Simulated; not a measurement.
# Geometry relaxation of P (part 1 of 2)

- system: P (R-3m, 2 atoms in the cell)
- method: DFT r2SCAN+D3(BJ), scalar-relativistic, plane waves, PAW, no spin polarisation

The structure derives from a Materials Project entry.

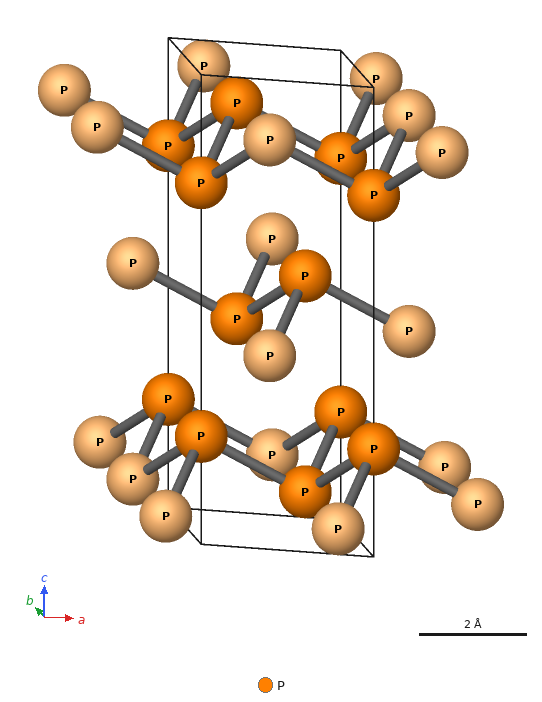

The input geometry (ball-and-stick view of the cell 3 times as large as that of the calculation, set on its symmetry axes, seen slightly off an axis; neighbours outside the cell are drawn fainter). Near neighbours in the crystal (not all of them lie inside the picture): P has 3 P at 2.29 Å.

### The input
```yaml
crystal:
  lattice:
    - [1.7227597539, 0.9946358077, 3.0106104335]
    - [-1.7227597539, 0.9946358077, 3.0106104335]
    - [0.0, -1.9892716154, 3.0106104335]
  atoms:
    - { symbol: P, position: [0.229899238, 0.229899238, 0.229899238] }
    - { symbol: P, position: [0.770100762, 0.770100762, 0.770100762] }
basis:
  ecutwfc: 500
kpoints:
  mp_grid: { grid: [15, 15, 15] }
hamiltonian:
  xc: r2scan
  dispersion: d3bj
scf:
  occupations: { method: fermi_dirac, width: 0.15 }
output:
  forces: true
  stress: true
  eigenvalues: true
  write_density: true
  write_potential: true
  elf: true
  volumetric_format: npy
relax:
  adjacent_minimum: "off"
  f_tol: 0.001
  max_steps: 60
  cell: { stress_tol: 0.01 }
```

Run on 1 thread of Arm Neoverse N1, 98 GiB of memory available, shared host.

Launch command:
```bash
dft run input.yaml --threads 1 --pin off --max-ram 2560MiB --backend cpu --events-out ev --progress --plain --runs-dir out
```

### What the program printed
```
Warning: the engine holds no damping parameters fitted to this dispersion correction and functional, so the run takes those fitted to r2scan beside the three-body term, which d3bj leaves out (hamiltonian.dispersion, under Limitations)
Engine: dft, aarch64-unknown-linux-gnu
Pseudopotentials: kind: paw
Pseudopotential: P, paw, valence charge 5, recommended cutoff 500 eV (meta_gga), P.paw
Functional definition: r2SCAN
  parameter k0 = 0.174
  parameter k1 = 0.065
  parameter a1 = 4.9479
  exchange = r2scan_x(k0 = k0, k1 = k1, a1 = a1)
  correlation = r2scan_c
Crystal: 2 atoms, lattice volume = 30.952 Å³
Basis set: ecut = 500 eV, 773 PW (Γ), exchange–correlation on 108×108×108 points (64 copies of the dense FFT grid, shifted against one another)
Bands: 9, of which v1, the nominal top of the filled ones, is band 5 counted from 1 (4 counted from 0)
Symmetry: 12 space group operations
Space group: R-3m (ITA 166), of the structure as read, at distance tolerance 3.1e-5 Å
k-points: 344 of 3375
Non-local potential: P, projectors of the file, l = 0: 2, l = 1: 2, l = 2: 2
PAW form: soft (Blöchl's): semilocal exchange-correlation on the pseudo side does not see the compensation charge
PAW frozen core: P, regenerated for the run's functional (the file was generated under x = pbe(κ = 0.804, μ = 0.2195149727645171), c = pbe(β = 0.06672455060314922))
PAW one-centre angular grid: P, 302 points (default); XC on 160 Gauss nodes
Initial density: superposition of atomic densities (neutral atoms: chi_scale 0, normalization atom), corrected by the library's trained network
Initial wavefunctions: pseudopotential atomic-orbital guess
Functional: x = r2scan, c = r2scan; τ floored in thin density (d = 2e-4 eV/Å³)
SCF iter   1: F=—  HF=-1518.551826 eV  |F-HF|=—  |Δ(HF+E_count)|=         —  Δρ=5.73e-3  dr2=7.32e-3  dr2_τ=1.21e-2  ethr=1.77e-3  ⟨swp⟩=6.4  Hψ=26943  notcnv=0
preconditioner: auto → none  [metal: Δε(μ)=0.028 eV  Ē_g=11.768 eV  σ=0.150 eV  W_gap=0.05  n_scr=8 (ndim 8)  ℏωp=21.1 eV  f_vac=0.000  D(μ)=0.30/eV (n_scr^D=0)  sad-step TF]
SCF iter   2: F=—  HF=-1518.588045 eV  |F-HF|=—  |Δ(HF+E_count)|=   3.62e-2  Δρ=4.06e-3  dr2=3.61e-3  dr2_τ=5.31e-5  ethr=7.32e-5  ⟨swp⟩=2.0  Hψ=8768  notcnv=0
SCF iter   3: F=—  HF=-1518.588563 eV  |F-HF|=—  |Δ(HF+E_count)|=   5.19e-4  Δρ=6.31e-4  dr2=1.50e-4  dr2_τ=8.23e-6  ethr=3.61e-5  ⟨swp⟩=2.0  Hψ=4505  notcnv=0
SCF iter   4: F=—  HF=-1518.588564 eV  |F-HF|=—  |Δ(HF+E_count)|=   1.20e-6  Δρ=4.00e-4  dr2=3.43e-5  dr2_τ=2.94e-6  ethr=1.50e-6  ⟨swp⟩=2.3  Hψ=4920  notcnv=0
SCF iter   5: F=—  HF=-1518.588579 eV  |F-HF|=—  |Δ(HF+E_count)|=   1.44e-5  Δρ=1.20e-4  dr2=3.57e-6  dr2_τ=6.60e-8  ethr=3.43e-7  ⟨swp⟩=2.0  Hψ=4672  notcnv=0
SCF iter   6: F=—  HF=-1518.588580 eV  |F-HF|=—  |Δ(HF+E_count)|=   1.31e-6  Δρ=4.21e-5  dr2=4.45e-7  dr2_τ=6.91e-9  ethr=3.57e-8  ⟨swp⟩=1.5  Hψ=3459  notcnv=0
SCF iter   7: F=-1518.588580 eV  HF=-1518.588580 eV  |F-HF|=5.49e-9  |Δ(HF+E_count)|=   1.91e-7  Δρ=6.96e-6  dr2=1.20e-8  dr2_τ=2.21e-10  ethr=1.00e-9  ⟨swp⟩=11.5  Hψ=24865  notcnv=0
SCF 1 converged in 7 iterations: F = -1518.588580 eV  dr2 = 1.20e-8
  greatest PAW one-centre occupation: 0.805 electrons in one spin orbital (limit 2), on the P atom at site 1 (counted from 0), in its partial waves of l = 0
relax step   1: F+E_penalty+E_count = -1518.58858023 eV  Δ(F+E_penalty+E_count) = +0.000e0 eV  max|allowed force component| = 3.284e-2 eV/Å  Δτ_max = 0.0000 Å  P = -0.177 GPa  Ω = 30.952 Å³  (7 SCF iters, dr2 threshold 1.00e-7 eV, accepted)
Crystal: 2 atoms, lattice volume = 30.878 Å³
Initial density: handed on by an earlier stage of this run
Initial wavefunctions: those handed on with the density
iter 1 solved again at ethr=2.20e-7 eV; its pass at ethr=3.10e-3 eV (dr2=2.20e-5 eV) is discarded
SCF iter   1: F=—  HF=-1518.588674 eV  |F-HF|=—  |Δ(HF+E_count)|=         —  Δρ=2.70e-4  dr2=2.10e-5  dr2_τ=1.17e-5  ethr=2.20e-7  ⟨swp⟩=3.3  Hψ=28092  notcnv=0
preconditioner: auto → none  [metal: Δε(μ)=0.031 eV  Ē_g=11.759 eV  σ=0.150 eV  W_gap=0.05  n_scr=8 (ndim 8)  ℏωp=21.1 eV  f_vac=0.000  D(μ)=0.30/eV (n_scr^D=0)]
SCF iter   2: F=—  HF=-1518.588711 eV  |F-HF|=—  |Δ(HF+E_count)|=   3.80e-5  Δρ=1.08e-4  dr2=2.08e-6  dr2_τ=6.88e-8  ethr=2.10e-7  ⟨swp⟩=2.3  Hψ=4652  notcnv=0
SCF iter   3: F=—  HF=-1518.588713 eV  |F-HF|=—  |Δ(HF+E_count)|=   1.17e-6  Δρ=3.42e-5  dr2=1.73e-7  dr2_τ=5.25e-9  ethr=2.08e-8  ⟨swp⟩=2.4  Hψ=4919  notcnv=0
SCF iter   4: F=-1518.588713 eV  HF=-1518.588713 eV  |F-HF|=7.73e-10  |Δ(HF+E_count)|=   1.66e-7  Δρ=2.74e-6  dr2=1.70e-9  dr2_τ=6.28e-11  ethr=1.58e-9  ⟨swp⟩=11.6  Hψ=24863  notcnv=0
SCF 2 converged in 4 iterations: F = -1518.588713 eV  dr2 = 1.70e-9
relax step   2: F+E_penalty+E_count = -1518.58871281 eV  Δ(F+E_penalty+E_count) = -1.326e-4 eV  max|allowed force component| = 4.443e-3 eV/Å  Δτ_max = 0.0021 Å  P = -0.024 GPa  Ω = 30.878 Å³  energy of the carried Pulay correction = +9.828e-6 eV  (4 SCF iters, dr2 threshold 1.58e-7 eV, accepted)
Crystal: 2 atoms, lattice volume = 30.844 Å³
iter 1 solved again at ethr=3.33e-8 eV; its pass at ethr=3.10e-3 eV (dr2=3.33e-6 eV) is discarded
SCF iter   1: F=—  HF=-1518.588762 eV  |F-HF|=—  |Δ(HF+E_count)|=         —  Δρ=1.27e-4  dr2=2.82e-6  dr2_τ=3.22e-6  ethr=3.33e-8  ⟨swp⟩=3.2  Hψ=28248  notcnv=0
preconditioner: auto → none  [metal: Δε(μ)=0.031 eV  Ē_g=11.765 eV  σ=0.150 eV  W_gap=0.05  n_scr=8 (ndim 8)  ℏωp=21.1 eV  f_vac=0.000  D(μ)=0.30/eV (n_scr^D=0)]
SCF iter   2: F=—  HF=-1518.588771 eV  |F-HF|=—  |Δ(HF+E_count)|=   9.48e-6  Δρ=6.35e-5  dr2=6.67e-7  dr2_τ=1.59e-8  ethr=2.82e-8  ⟨swp⟩=2.0  Hψ=4814  notcnv=0
SCF iter   3: F=-1518.588771 eV  HF=-1518.588771 eV  |F-HF|=9.56e-9  |Δ(HF+E_count)|=   2.94e-7  Δρ=8.27e-6  dr2=1.35e-8  dr2_τ=5.40e-10  ethr=9.02e-10  ⟨swp⟩=9.8  Hψ=26006  notcnv=0
SCF 3 converged in 3 iterations: F = -1518.588771 eV  dr2 = 1.35e-8
  greatest PAW one-centre occupation: 0.804 electrons in one spin orbital (limit 2), on the P atom at site 1 (counted from 0), in its partial waves of l = 0
relax step   3: F+E_penalty+E_count = -1518.58877141 eV  Δ(F+E_penalty+E_count) = -5.860e-5 eV  max|allowed force component| = 6.418e-3 eV/Å  Δτ_max = 0.0007 Å  P = -0.005 GPa  Ω = 30.844 Å³  energy of the carried Pulay correction = +1.439e-5 eV  (3 SCF iters, dr2 threshold 9.02e-8 eV, accepted)
Crystal: 2 atoms, lattice volume = 30.810 Å³
iter 1 solved again at ethr=8.30e-8 eV; its pass at ethr=3.10e-3 eV (dr2=8.30e-6 eV) is discarded
SCF iter   1: F=—  HF=-1518.588784 eV  |F-HF|=—  |Δ(HF+E_count)|=         —  Δρ=1.99e-4  dr2=7.36e-6  dr2_τ=7.08e-6  ethr=8.30e-8  ⟨swp⟩=3.1  Hψ=27980  notcnv=0
preconditioner: auto → none  [metal: Δε(μ)=0.031 eV  Ē_g=11.769 eV  σ=0.150 eV  W_gap=0.05  n_scr=8 (ndim 8)  ℏωp=21.2 eV  f_vac=0.000  D(μ)=0.30/eV (n_scr^D=0)]
SCF iter   2: F=—  HF=-1518.588795 eV  |F-HF|=—  |Δ(HF+E_count)|=   1.19e-5  Δρ=9.45e-5  dr2=1.44e-6  dr2_τ=3.08e-8  ethr=7.36e-8  ⟨swp⟩=2.6  Hψ=4775  notcnv=0
SCF iter   3: F=—  HF=-1518.588796 eV  |F-HF|=—  |Δ(HF+E_count)|=   4.11e-7  Δρ=1.28e-5  dr2=2.60e-8  dr2_τ=9.10e-10  ethr=1.44e-8  ⟨swp⟩=2.0  Hψ=4390  notcnv=0
SCF iter   4: F=-1518.588796 eV  HF=-1518.588796 eV  |F-HF|=7.88e-10  |Δ(HF+E_count)|=   2.32e-8  Δρ=1.67e-6  dr2=4.81e-10  dr2_τ=1.91e-11  ethr=1.34e-10  ⟨swp⟩=10.4  Hψ=22819  notcnv=0
SCF 4 converged in 4 iterations: F = -1518.588796 eV  dr2 = 4.81e-10
relax step   4: F+E_penalty+E_count = -1518.58879585 eV  Δ(F+E_penalty+E_count) = -2.444e-5 eV  max|allowed force component| = 3.464e-3 eV/Å  Δτ_max = 0.0014 Å  P = -0.040 GPa  Ω = 30.810 Å³  energy of the carried Pulay correction = +1.879e-5 eV  (4 SCF iters, dr2 threshold 1.34e-8 eV, accepted)
Crystal: 2 atoms, lattice volume = 30.787 Å³
iter 1 solved again at ethr=4.13e-9 eV; its pass at ethr=3.10e-3 eV (dr2=4.13e-7 eV) is discarded
SCF iter   1: F=—  HF=-1518.588795 eV  |F-HF|=—  |Δ(HF+E_count)|=         —  Δρ=4.28e-5  dr2=4.48e-7  dr2_τ=7.02e-7  ethr=4.13e-9  ⟨swp⟩=2.9  Hψ=27651  notcnv=0
preconditioner: auto → none  [metal: Δε(μ)=0.031 eV  Ē_g=11.775 eV  σ=0.150 eV  W_gap=0.05  n_scr=8 (ndim 8)  ℏωp=21.2 eV  f_vac=0.000  D(μ)=0.30/eV (n_scr^D=0)]
SCF iter   2: F=—  HF=-1518.588799 eV  |F-HF|=—  |Δ(HF+E_count)|=   3.24e-6  Δρ=2.71e-5  dr2=1.75e-7  dr2_τ=2.67e-9  ethr=4.13e-9  ⟨swp⟩=2.0  Hψ=4832  notcnv=0
SCF iter   3: F=—  HF=-1518.588799 eV  |F-HF|=—  |Δ(HF+E_count)|=   2.78e-8  Δρ=7.97e-6  dr2=1.99e-8  dr2_τ=4.67e-10  ethr=1.75e-9  ⟨swp⟩=2.9  Hψ=4873  notcnv=0
SCF iter   4: F=-1518.588799 eV  HF=-1518.588799 eV  |F-HF|=1.00e-10  |Δ(HF+E_count)|=  5.90e-10  Δρ=2.26e-6  dr2=1.53e-9  dr2_τ=1.87e-11  ethr=5.08e-11  ⟨swp⟩=9.3  Hψ=20442  notcnv=0
SCF 5 converged in 4 iterations: F = -1518.588799 eV  dr2 = 1.53e-9
relax step   5: F+E_penalty+E_count = -1518.58879854 eV  Δ(F+E_penalty+E_count) = -2.697e-6 eV  max|allowed force component| = 3.741e-3 eV/Å  Δτ_max = 0.0001 Å  P = +0.043 GPa  Ω = 30.787 Å³  energy of the carried Pulay correction = +2.191e-5 eV  (4 SCF iters, dr2 threshold 5.08e-9 eV, rejected (line search))
Crystal: 2 atoms, lattice volume = 30.802 Å³
iter 1 solved again at ethr=1.59e-9 eV; its pass at ethr=3.10e-3 eV (dr2=1.59e-7 eV) is discarded
SCF iter   1: F=—  HF=-1518.588797 eV  |F-HF|=—  |Δ(HF+E_count)|=         —  Δρ=2.64e-5  dr2=1.56e-7  dr2_τ=2.46e-7  ethr=1.59e-9  ⟨swp⟩=3.0  Hψ=27830  notcnv=0
preconditioner: auto → none  [metal: Δε(μ)=0.031 eV  Ē_g=11.771 eV  σ=0.150 eV  W_gap=0.05  n_scr=8 (ndim 8)  ℏωp=21.2 eV  f_vac=0.000  D(μ)=0.30/eV (n_scr^D=0)]
SCF iter   2: F=—  HF=-1518.588799 eV  |F-HF|=—  |Δ(HF+E_count)|=   1.31e-6  Δρ=1.64e-5  dr2=6.26e-8  dr2_τ=1.12e-9  ethr=1.56e-9  ⟨swp⟩=2.0  Hψ=4835  notcnv=0
SCF iter   3: F=—  HF=-1518.588799 eV  |F-HF|=—  |Δ(HF+E_count)|=   1.54e-8  Δρ=4.88e-6  dr2=7.78e-9  dr2_τ=1.93e-10  ethr=6.26e-10  ⟨swp⟩=2.9  Hψ=4866  notcnv=0
SCF iter   4: F=—  HF=-1518.588799 eV  |F-HF|=—  |Δ(HF+E_count)|=  3.93e-10  Δρ=1.59e-6  dr2=7.81e-10  dr2_τ=1.07e-11  ethr=7.78e-11  ⟨swp⟩=2.0  Hψ=4411  notcnv=0
SCF iter   5: F=—  HF=-1518.588799 eV  |F-HF|=—  |Δ(HF+E_count)|=  1.20e-10  Δρ=3.34e-7  dr2=3.44e-11  dr2_τ=8.91e-13  ethr=7.81e-12  ⟨swp⟩=2.7  Hψ=4911  notcnv=0
SCF iter   6: F=-1518.588799 eV  HF=-1518.588799 eV  |F-HF|=0.00e0  |Δ(HF+E_count)|=  4.77e-12  Δρ=2.39e-8  dr2=1.26e-13  dr2_τ=3.88e-15  ethr=1.00e-12  ⟨swp⟩=5.3  Hψ=18904  notcnv=0
SCF 6 converged in 6 iterations: F = -1518.588799 eV  dr2 = 1.26e-13
relax step   6: F+E_penalty+E_count = -1518.58879861 eV  Δ(F+E_penalty+E_count) = -2.759e-6 eV  max|allowed force component| = 3.108e-6 eV/Å  Δτ_max = 0.0001 Å  P = -0.001 GPa  Ω = 30.802 Å³  energy of the carried Pulay correction = +1.996e-5 eV  (6 SCF iters, accepted)
Initial wavefunctions: pseudopotential atomic-orbital guess (no wavefunctions were taken with the density)
iter 1 solved again at ethr=1.47e-7 eV; its pass at ethr=3.10e-3 eV (dr2=1.47e-5 eV) is discarded
```
